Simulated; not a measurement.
## BeTe (F-43m): spin-orbit coupling beyond the local functionals

How far does spin-orbit coupling move the gap of BeTe (F-43m)?

Main program and level: unnamed code; density functionals with and without spin-orbit coupling, plane waves, PAW.

**What was measured.**

- Gap 2.7 eV: absolute (indirect, Gamma to X) gap; bulk crystal (quoted from earlier experiment) (quoted in “The band structure of BeTe - a combined experimental and theoretical study”, 1997, arxiv:cond-mat/9712266).

- Gap 2.8 eV: absolute (indirect, Gamma to X) gap, second literature value; film (quoted from earlier experiment) (quoted in “The band structure of BeTe - a combined experimental and theoretical study”, 1997, arxiv:cond-mat/9712266).

### Step 1. Starting point

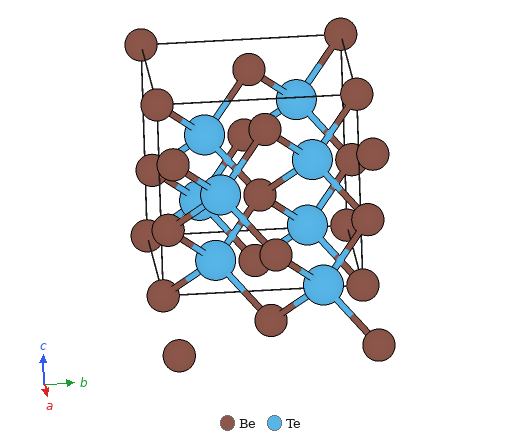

The cell as given, slightly off an axis (beryllium brown, tellurium blue). 2×1×1 cells are drawn. This picture shows the conventional cell, with its axes. Bonds to atoms that aren't drawn are left out. Some periodic images of atoms are drawn too.

The cell and positions are those that the Materials Project relaxed with its own functionals (PBE, PBE+U or r2SCAN), kept fixed. Spin-orbit coupling is left out unless a step names it.

### Step 2. HSE06, 4×4×4 mesh

This step: DFT, HSE06, plane waves, PAW; PAW set soft_1.

input.yaml reads:

```yaml
crystal:
  lattice:
    - [0.0, 2.8314587876, 2.8314587876]
    - [2.8314587876, 0.0, 2.8314587876]
    - [2.8314587876, 2.8314587876, 0.0]
  atoms:
    - { symbol: Be, position: [0.0, 0.0, 0.0] }
    - { symbol: Te, position: [0.75, 0.75, 0.75] }
kpoints:
  mp_grid: { grid: [4, 4, 4] }
  band_path:
    path:
      - [0.0, 0.0, 0.0]
      - [-0.5, -0.5, 0.0]
      - [-0.375, -0.375, 0.25]
      - [-0.375, 0.0, 0.375]
      - [0.0, 0.0, 0.5]
      - [-0.5, -0.25, 0.25]
    npoints: 1
hamiltonian:
  xc: hse06
  pseudopotentials: { kind: paw, paw: { folder: soft_1 } }
scf:
  occupations: { method: fixed }
  n_extra_bands: 4
output:
  eigenvalues: true
```

Run with:

```
$ dft run input.yaml --threads 3 --pin off --max-ram 92160MiB --backend cuda --events-out ev --progress --plain --runs-dir out --devices 1 --max-vram 13GiB
```

Numbers of over 12 decimals in the logs are rounded to 6 here.

The log of the run:

```text
scf.n_extra_bands = 4 over 9 filled bands (N_el = 18.0): the run solves 13 bands
GPUs: using 1 of 1 available (devices: 1).
Engine: dft, x86_64-unknown-linux-gnu
Pseudopotentials: kind: paw
Pseudopotential: Be, paw, valence charge 2, recommended cutoff 420 eV (normal), soft_1/Be.paw
Pseudopotential: Te, paw, valence charge 16, recommended cutoff 420 eV (normal), soft_1/Te.paw
Functional definition: HSE06
  parameter a = 0.25
  parameter omega = 0.11/bohr
  exchange = pbe_x - a*pbe_x_sr(omega) + a*exact_x_sr(omega)
  correlation = pbe_c
davidson cushion auto → on  (no smearing: the cushion is to keep the highest requested band from converging to the state above it; pin scf.eigensolver.cushion to override)
device memory: the entry about to start is reckoned to put 0.8 GiB on a device that reports 34.9 GiB free (of which the cap on the GPU budget leaves the run 13.0 GiB)
GPU FFT provider: cuFFT
GPU libraries: cuBLAS 13.8.2, cuFFT 12.4.0, cuSOLVER 12.3.4
Crystal: 2 atoms, lattice volume = 45.401 Å³
Basis set: ecut = 420 eV, 893 PW (Γ)
Bands: 13, of which v1, the nominal top of the filled ones, is band 9 counted from 1 (8 counted from 0)
Symmetry: 24 space group operations
Space group: F-43m (ITA 216), of the structure as read, at distance tolerance 3.6e-5 Å
k-points: 8 of 64 (time reversal used)
Non-local potential: Be, projectors of the file, l = 0: 2, l = 1: 2, l = 2: 1
Non-local potential: Te, projectors of the file, l = 0: 2, l = 1: 2, l = 2: 2, l = 3: 1
PAW form: soft (Blöchl's): semilocal exchange-correlation on the pseudo side does not see the compensation charge
PAW frozen core: Be, regenerated for the run's functional, and the local potential with it (the file was generated under x = pbe(κ = 0.804, μ = 0.219515), c = pbe(β = 0.066725))
PAW frozen core: Te, regenerated for the run's functional, and the local potential with it (the file was generated under x = pbe(κ = 0.804, μ = 0.219515), c = pbe(β = 0.066725))
PAW one-centre angular grid: Be, 110 points (default); XC on 64 Gauss nodes
PAW one-centre angular grid: Te, 590 points (default); XC on 64 Gauss nodes
Initial density: superposition of atomic densities (chi_scale 0.1, normalization cell, long waves kept (reshape's long-wave potential 0.00 eV rms))
Initial wavefunctions: pseudopotential atomic-orbital guess
GPU buffer pool allocated for 19683 grid points (all kernels)
GPU transforms: local potential and band sums: pruned to the plane-wave sphere, on 25×27×27
Functional: x = pbe(κ = 0.804, μ = 0.219515), c = pbe(β = 0.066725), warm-up for x = pbe(κ = 0.804, μ = 0.219515) + 0.25 (exact − pbe) at short range (hse, ω = 0.207870 Å⁻¹), c = pbe(β = 0.066725); HSE06 as pw.x's `hse` composes it (authors' and Libxc's form: `xc: wpbeh`)
[...]
hybrid outer 1: dexx = +2.607e-3 eV, tail = 1.06e-5 eV
GPU FFT provider: cuFFT
GPU libraries: cuBLAS 13.8.2, cuFFT 12.4.0, cuSOLVER 12.3.4
GPU buffer pool allocated for 19683 grid points (all kernels)
GPU transforms: local potential and band sums: pruned to the plane-wave sphere, on 25×27×27
Exchange kernel: α = 0.2500, screened, ω = 0.2079 Å⁻¹, Wigner–Seitz truncation, v(0) = 1027.0439 eV·Å³, q-mesh 4×4×4, nearest image of the exchange supercell L = 16.02 Å, pair-density grid 15×15×15, without the augmentation charges, whose exchange is taken in its separable form by FFT convolution over the k-point mesh (sized by the pseudopotential files, 24×24×24 at the most), smooth part of the exact exchange by density-matrix convolution in up to 1.15 GiB of GPU memory as planned if the GPU has room (build and FFT work areas not counted)
Frozen-core exchange: fock
SCF iter   1: F=—  HF=-7078.205964 eV  |F-HF|=—  |Δ(HF+E_count)|=         —  Δρ=2.31e-5  dr2=3.12e-7  ethr=2.95e-7  ⟨swp⟩=2.9  Hψ=259  notcnv=0
preconditioner: auto → none  [insulator: Δε(μ)=2.715 eV  Ē_g=11.528 eV  n_scr=14 (ndim 8)  ℏωp=15.6 eV  f_vac=0.014]
SCF iter   2: F=-7078.205964 eV  HF=-7078.205964 eV  |F-HF|=7.61e-9  |Δ(HF+E_count)|=   6.17e-9  Δρ=1.06e-5  dr2=3.49e-8  ethr=1.35e-9  ⟨swp⟩=4.0  Hψ=339  notcnv=0
SCF 3 converged in 2 iterations: F = -7078.205964 eV  dr2 = 3.49e-8
hybrid outer 2: dexx = +9.988e-8 eV, tail = 8.34e-8 eV, Δε = 1.28e-3 eV (about 2.11e-4 eV left of the loop's levels)
device memory: the entry about to start is reckoned to put 0.3 GiB on a device that reports 42.4 GiB free (of which the cap on the GPU budget leaves the run 13.0 GiB)
NSCF: frozen V_eff on 6 k-points
hybrid SCF converged: 2 outer / 7 inner (+4 warm-up), last move |dexx| = 9.99e-8 eV, tail = 8.34e-8 eV
Stability not checked: this state was not tested for a lower state beside it, because the functional holds exact exchange (a hybrid, or Hartree-Fock), whose exchange loop this test does not read (fock_operator; see scf.lower_state_search)
Free energy (F): -7078.205964 eV
Frozen-core exchange: fock
Harris-Foulkes:  -7078.205964 eV  (|F-HF|=7.61e-9)
Internal energy: -7078.205964 eV  (E = F + TS)
E sigma→0 (E₀):  -7078.205964 eV
Fermi energy:    6.726682 eV
--- Per-component energies (eV) ---
  E_band       = -305.740526
  E_kinetic    = 191.507918
  E_local      = -1750.931028  (includes V_loc(G=0)·N_el)
  E_nonlocal   = 69.971044
  E_hartree    = 872.409884
  E_xc         = -114.286135
  E_vxc        = -97.614808  (∫ρ·V_xc dr)
  E_exx        = -47.943719  (= α·E_x^exact, valence–valence)
  E_paw        = -4717.903535  (= ΣΔE_a)
  E_vpaw       = -367.601932  (= ΣTr[D̂ρ^β])
  E_aug_tail   = 0.000087  (compensation charges beyond the density's cutoff)
  E_ewald      = -1580.841214
  E_core_change = -0.189266  (= ΣΔE_core)
  E_smearing   = -0.000000  (= −TS)
  E_closure    = -0.000000  (closes the sum)
  Σ components = -7078.205964   (vs F -7078.205964, Δ=0.00e0)
--- Band table (eV; the first three rows and the last of 8) ---
  k-point 0: bands = [... 5 lower, -6.6285, 6.7267, 6.7267, 6.7267, 11.2178, 11.2178, 11.2178, 11.4080]
  k-point 1: bands = [... 5 lower, -6.0180, 3.2029, 6.0303, 6.0303, 10.8683, 12.1289, 12.1289, 14.7702]
  k-point 2: bands = [... 5 lower, -5.1443, 0.7537, 5.5354, 5.5354, 10.6007, 12.2208, 12.2208, 15.5481]
  k-point 7: bands = [... 5 lower, -4.5613, 1.7427, 2.8225, 3.3640, 12.8154, 13.2181, 13.3230, 13.8757]
```

Elapsed: 15 s, on 1 × NVIDIA H100 80GB HBM3 (shared by 6 runs) with 3 threads of AMD EPYC 7R13 (Zen 3), shared host; peak memory 1 GiB; 15 s of CPU time.

In the SCF lines HF is the Harris–Foulkes energy and dr2 the Hartree energy of the density residual, in eV; the loop may stop once dr2 is under the threshold and the program's other checks hold. Hψ counts applications of the Hamiltonian.

This step gave:

```
gap                     : 2.715 eV
valence top at          : Γ
conduction bottom at    : X
least direct gap        : 4.491 eV
exact-exchange fraction : 0.25
```

The gap is indirect, with the least direct gap 1.78 eV higher.

### Step 3. HSE06+SOC, 4×4×4 mesh

The many-body steps leave out spin-orbit coupling, so its effect is taken from a two-component run, with twice the bands.

This step: DFT, HSE06 with spin-orbit coupling, plane waves, PAW; PAW set soft_1.

input.yaml, the sections that differ from step 2:

```yaml
hamiltonian:
  xc: hse06
  pseudopotentials: { kind: paw_fr, paw: { folder: soft_1 } }
scf:
  occupations: { method: fixed }
  n_extra_bands: 8
magnetization:
  noncollinear: true
  spin_orbit: true
output:
  eigenvalues: true
  write_density: true
  write_potential: true
  elf: true
  volumetric_format: npy
# crystal, kpoints: as in step 2
```

The log of the run:

```text
[...]
GPUs: using 1 of 1 available (devices: 1).
[...]
non-collinear run that drives no moment, with spin-orbit: no starting moment large enough to seed its density (crystal.atoms[].spin), no starting occupations that ask for one, no magnetisation constraint and no magnetic field, so the semilocal B_xc is pinned to zero
[...]
GPU FFT provider: cuFFT
GPU libraries: cuBLAS 13.8.2, cuFFT 12.4.0, cuSOLVER 12.3.4
Crystal: 2 atoms, lattice volume = 45.401 Å³
Basis set: ecut = 420 eV, 893 PW (Γ)
Bands: 26, of which v1, the nominal top of the filled ones, is band 18 counted from 1 (17 counted from 0)
Symmetry: 24 space group operations + 24 with time reversal
[...]
k-points: 8 of 64 (time reversal used)
Projection manifold: j_resolved (fully-relativistic pseudo-atomic orbitals)
[...]
GPU buffer pool allocated for 19683 grid points (all kernels)
[...]
SCF iter   1: F=—  HF=-7076.270497 eV  |F-HF|=—  |Δ(HF+E_count)|=         —  Δρ=3.11e-2  dr2=5.16e-1  dr2_m=0.00e0 (ungated)  ethr=1.00e-1  |M|=0.00e0 ∫|m|=0.00e0 μB  |m|>n=0.0e0 m-floor=0.0e0 τ_xc=0.0e0  β_m=0.30  ⟨swp⟩=5.2  Hψ=810  notcnv=0
[...]
SCF iter   4: F=-7076.162761 eV  HF=-7076.162699 eV  |F-HF|=6.19e-5  |Δ(HF+E_count)|=   6.42e-4  Δρ=9.89e-4  dr2=2.77e-4  dr2_m=0.00e0 (ungated)  ethr=1.85e-5  |M|=0.00e0 ∫|m|=0.00e0 μB  |m|>n=0.0e0 m-floor=0.0e0 τ_xc=0.0e0  ⟨swp⟩=3.0  Hψ=530  notcnv=0
SCF 1 stopped early in 4 iterations: F = -7076.162761 eV  dr2 = 2.77e-4
[...]
GPU FFT provider: cuFFT
GPU libraries: cuBLAS 13.8.2, cuFFT 12.4.0, cuSOLVER 12.3.4
Projection manifold: j_resolved (fully-relativistic pseudo-atomic orbitals)
[...]
GPU buffer pool allocated for 19683 grid points (all kernels)
[...]
Frozen-core exchange: fock
SCF iter   1: F=—  HF=-7076.084049 eV  |F-HF|=—  |Δ(HF+E_count)|=         —  Δρ=3.91e-3  dr2=7.59e-3  dr2_m=0.00e0 (ungated)  ethr=1.54e-5  |M|=0.00e0 ∫|m|=0.00e0 μB  |m|>n=0.0e0 m-floor=0.0e0 τ_xc=0.0e0  β_m=0.30  ⟨swp⟩=5.9  Hψ=950  notcnv=0
[...]
SCF iter   5: F=-7076.084326 eV  HF=-7076.084326 eV  |F-HF|=5.02e-7  |Δ(HF+E_count)|=   2.33e-5  Δρ=5.19e-5  dr2=1.26e-6  dr2_m=0.00e0 (ungated)  ethr=4.64e-8  |M|=0.00e0 ∫|m|=0.00e0 μB  |m|>n=0.0e0 m-floor=0.0e0 τ_xc=0.0e0  ⟨swp⟩=3.6  Hψ=625  notcnv=0
SCF 2 stopped early in 5 iterations: F = -7076.084326 eV  dr2 = 1.26e-6
hybrid outer 1: dexx = +2.617e-3 eV, tail = 1.31e-5 eV
GPU FFT provider: cuFFT
GPU libraries: cuBLAS 13.8.2, cuFFT 12.4.0, cuSOLVER 12.3.4
Projection manifold: j_resolved (fully-relativistic pseudo-atomic orbitals)
GPU buffer pool allocated for 19683 grid points (all kernels)
[...]
Frozen-core exchange: fock
SCF iter   1: F=—  HF=-7076.084321 eV  |F-HF|=—  |Δ(HF+E_count)|=         —  Δρ=2.44e-5  dr2=3.80e-7  dr2_m=0.00e0 (ungated)  ethr=3.63e-7  |M|=0.00e0 ∫|m|=0.00e0 μB  |m|>n=0.0e0 m-floor=0.0e0 τ_xc=0.0e0  β_m=0.30  ⟨swp⟩=2.9  Hψ=499  notcnv=0
[...]
SCF iter   2: F=-7076.084321 eV  HF=-7076.084321 eV  |F-HF|=1.08e-8  |Δ(HF+E_count)|=   7.92e-8  Δρ=1.44e-5  dr2=5.41e-8  dr2_m=0.00e0 (ungated)  ethr=1.58e-9  |M|=0.00e0 ∫|m|=0.00e0 μB  |m|>n=0.0e0 m-floor=0.0e0 τ_xc=0.0e0  ⟨swp⟩=4.5  Hψ=715  notcnv=0
SCF 3 converged in 2 iterations: F = -7076.084321 eV  dr2 = 5.41e-8
[...]
NSCF: frozen V_eff on 6 k-points
[...]
Magnetization: |M| = 0.0000 μB,  M = (+0.0000, +0.0000, +0.0000) μB
Absolute magnetization: 0.0000 μB (∫|m|)
  site 0: m = (+0.0000, +0.0000, +0.0000) μB, |m| = 0.0000 μB  (R = 1.01 Å)
  site 1: m = (+0.0000, +0.0000, +0.0000) μB, |m| = 0.0000 μB  (R = 1.01 Å)
Free energy (F): -7076.084321 eV
Frozen-core exchange: fock
[...]
Internal energy: -7076.084321 eV  (E = F + TS)
E sigma→0 (E₀):  -7076.084321 eV
Fermi energy:    7.038572 eV
[...]
--- Band table (eV; the first three rows and the last of 8) ---
  k-point 0: bands = [... 14 lower, 7.0386, 7.0386, 7.0386, 7.0386, 11.1708, 11.1708, 11.2459, 11.2459, ... 4 higher]
  k-point 1: bands = [... 14 lower, 5.7517, 5.7517, 6.3030, 6.3039, 10.8701, 10.8701, 12.0716, 12.0716, ... 4 higher]
  k-point 2: bands = [... 14 lower, 5.2509, 5.2509, 5.7937, 5.7937, 10.6032, 10.6032, 12.1835, 12.1835, ... 4 higher]
  k-point 7: bands = [... 14 lower, 2.5149, 3.0105, 3.3796, 3.4418, 12.7653, 12.7997, 13.2063, 13.2296, ... 4 higher]
```

Wall time 25 s (1 × NVIDIA H100 80GB HBM3 (shared by 6 runs) with 3 threads); peak memory 1.3 GiB.

This step gave:

| Item | Value |
| --- | --- |
| gap | 2.403 eV |
| valence top at | Γ |
| conduction bottom at | k = (0.000, -0.500, -0.500) |
| least direct gap | 4.132 eV |
| exact-exchange fraction | 0.25 |

The gap stands −0.31 eV against HSE06.

### Step 4. Together

Times are wall times on 1 × NVIDIA H100 80GB HBM3 (shared by 6 runs) with 3 threads of AMD EPYC 7R13 (Zen 3), shared host, good to a factor of about two.

```tsv
level	gap (eV)	with coupling (eV)	change (eV)	time	with coupling
HSE06	2.72	2.40	−0.31	15 s	25 s
```

### Step 5. What came out

```
HSE06     : 2.72 eV
HSE06+SOC : 2.40 eV
```

What this shows: Spin-orbit coupling changes the gap by −0.31 eV and the least direct gap by −0.36 eV. Against experiment, by HSE06+SOC: the gap of 2.40 eV lies −0.30 eV from the measured 2.7 eV (indirect, quoted 1997); the gap of 2.40 eV lies −0.40 eV from the measured 2.8 eV (indirect, quoted 1997). The lattice is static and excitons are left out.

[Paths, hosts, dates, memory and timing lines, banners, echoed tables and standing remarks are left out of the program output.]

[Logs are printed without paths, hosts, clocks, repeated set-up lines and the standing remarks that a program may print on its own settings, such as how far it seeks lower states.]

[Runs of the session that timed out or met a known fault of the program may be left out.]

[Cells called generated may have been cut or substituted from an entry of the Crystallography Open Database or the Materials Project.]

[Hosts, paths, dates, database ids (printed as entryN), source tags and the programs' standing remarks are cut or masked in the printed files.]
